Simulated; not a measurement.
# Charge states of V_F in MgF₂

An F vacancy (V_F) in MgF₂ (P4₂/mnm), in a supercell of 96 atoms, by PBEsol. Formation energies are given under F-rich conditions. The solid line is the lowest formation energy, dotted lines continue each charge state, and the slope is the charge.

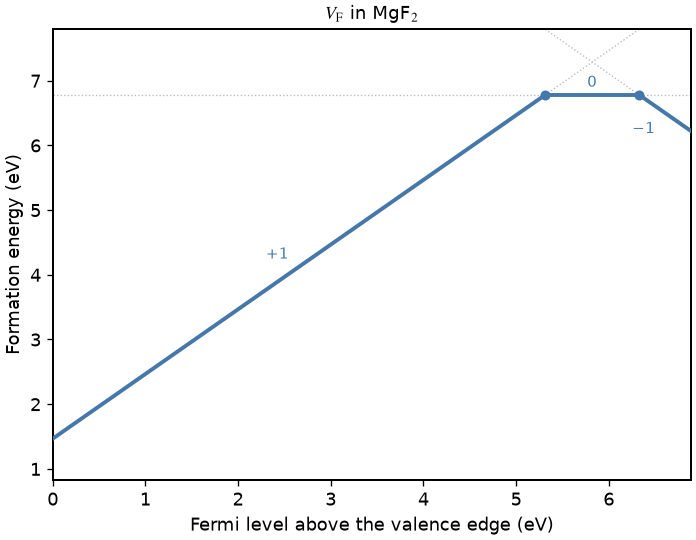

As the Fermi level rises through the gap, the lowest state goes +1 → 0 → −1. The transition levels are ε(+1/0) = 5.31 eV and ε(0/−1) = 6.33 eV above the valence edge.

Charge states from +1 to −1 were run. Charged states carry corrections for the periodic images and the potential's zero, of up to 0.42 eV. The gap of 6.89 eV is that of PBEsol, which is as a rule too small; with a hybrid functional levels can move by an eV or more too. Compounds other than the host aren't considered in these limits.

Values given without a source come from calculations.

Wall times in the study that this comes from, which may hold more runs than are used here, all on 4 threads of Arm Neoverse V2, shared host:

| run | level | formula | atoms | charge | k-mesh | cutoff | runs | wall time |
| --- | --- | --- | --- | --- | --- | --- | --- | --- |
| SCF | PBEsol | MgF2 | 6 | 0 | 6×6×9 | 420 eV | 1 | 1.2 s |
| SCF | PBEsol | MgF2 | 96 | 0 | 1×1×1 | 420 eV | 1 | 12 s |
| relaxation of atoms | PBEsol | MgF2 | 96 | 0 | 1×1×1 | 420 eV | 2 | 17 to 98 s each |
| relaxation of atoms | PBEsol | Mg32F63 | 95 | -1 | 1×1×1 | 420 eV | 1 | 2.3 min |
| relaxation of atoms | PBEsol, spin-polarised | Mg32F63 | 95 | 0 | 1×1×1 | 420 eV | 1 | 3.8 min |
| relaxation of atoms | PBEsol | Mg32F63 | 95 | +1 | 1×1×1 | 420 eV | 1 | 2.2 min |
| relaxation of atoms | PBEsol | MgF2 | 48 | 0 | 1×1×2 | 420 eV | 1 | 15 s |
| SCF and bands | PBEsol | MgF2 | 6 | 0 | 6×6×9 | 420 eV | 2 | 2.5 to 3 s each |
| SCF, from a saved state | PBEsol | Mg32F63 | 95 | -1 | 2×2×2 | 420 eV | 1 | 3.2 min |
| SCF, from a saved state | PBEsol, spin-polarised | Mg32F63 | 95 | 0 | 2×2×2 | 420 eV | 2 | 5.5 to 5.8 min each |
| SCF and fields at the nuclei, from a saved state | PBEsol, spin-polarised | Mg32F63 | 95 | 0 | 2×2×2 | 420 eV | 1 | 5.8 min |
| SCF, from a saved state | PBEsol | Mg32F63 | 95 | +1 | 2×2×2 | 420 eV | 1 | 2.7 min |
| SCF | PBEsol | MgF2 | 48 | 0 | 2×2×4 | 420 eV | 1 | 29 s |
| place-levels (post-processing) | PBEsol | Mg32F63 | 95 | 0 | – | – | 1 | 0.34 s |

Each time is that of one step. Some steps read the files of earlier runs, which need not all be listed here.
